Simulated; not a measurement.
# LiF: the dielectric function

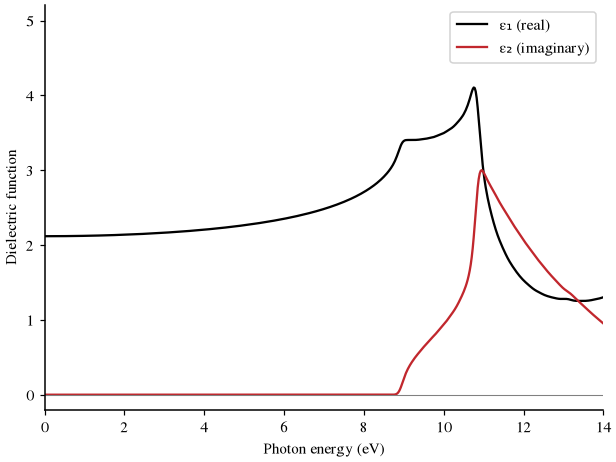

Griceite (LiF), cubic, space group Fm3̄m (No. 225), a = 4.028 Å. The response was computed with PBEsol, from independent transitions between the bands, on a mesh of 14 × 14 × 14 k-points with the bands interpolated in between, with Gaussian lines of 0.17 eV full width.

The curve of ε₁ starts from ε∞ = 2.12, which gives a refractive index of 1.46 for light well below the gap. ε₂ is largest at 10.9 eV, where it reaches 3.00. ε₁ stays positive throughout the range shown. The smallest vertical gap is 8.92 eV.

No excitons are included, and in a crystal with so wide a gap they dominate the measured onset. Local fields are left out too. PBEsol as a rule gives too small a gap, so direct absorption probably starts at a higher energy in the real crystal.

The run (SCF, optical response and bands, PBEsol, LiF, 2 atoms, k-mesh 10×10×10, cutoff 420 eV, dense mesh 14×14×14) took 2 s on 4 threads of Intel Xeon Platinum 8375C at 2.90GHz (Ice Lake), shared host.
